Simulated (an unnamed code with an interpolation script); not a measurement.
# What G₀W₀ does to the density of states of K₂TeCl₆

K₂TeCl₆, cubic, space group Fm3̄m (No. 225), a = 10.140 Å. LDA levels and G₀W₀ quasiparticle levels, both computed with an electronic-structure code and interpolated to a dense mesh through Wannier functions; each level is drawn as a Gaussian (σ = 0.21 eV), and only the bands next to the gap are shown, the empty ones as far up as the interpolation can be trusted.

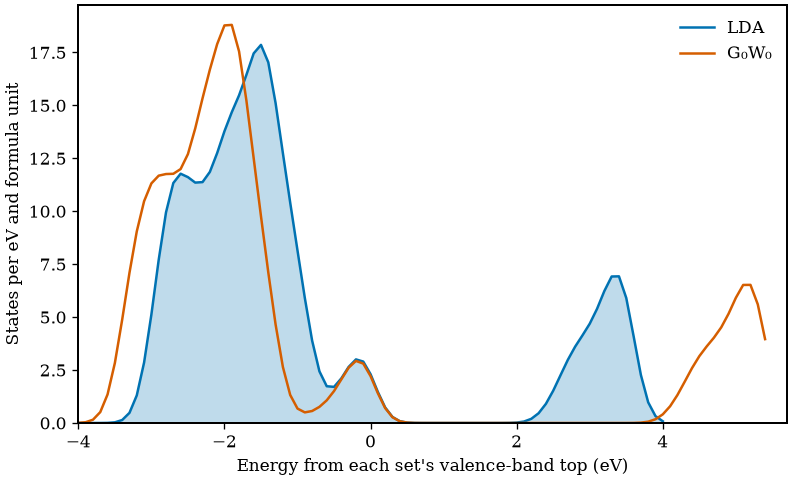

The quasiparticle correction widens the gap from 2.36 to 4.06 eV. The filled bands in the plot are 3.06 eV wide in LDA and 3.47 eV in G₀W₀. The run has no spin–orbit coupling, which matters for Te. With larger bases and denser meshes the G₀W₀ gap would still shift a little. It also depends on the LDA levels that it starts from.

Measured cost of this study's runs, whether or not they are used above (LDA, K2TeCl6, 9 atoms, k-mesh 2×2×2, cutoff 420 eV), all on 1 × NVIDIA H100 80GB HBM3 (shared by up to 6 runs) with 2 threads of AMD EPYC 7R13 (Zen 3), shared host:

| run | empty bands | screening cutoff | frequencies | wall time |
| --- | --- | --- | --- | --- |
| SCF and Wannier overlaps | – | – | – | 10 s |
| G0W0 | 1087 | 150 eV | contour deformation | 23 s |
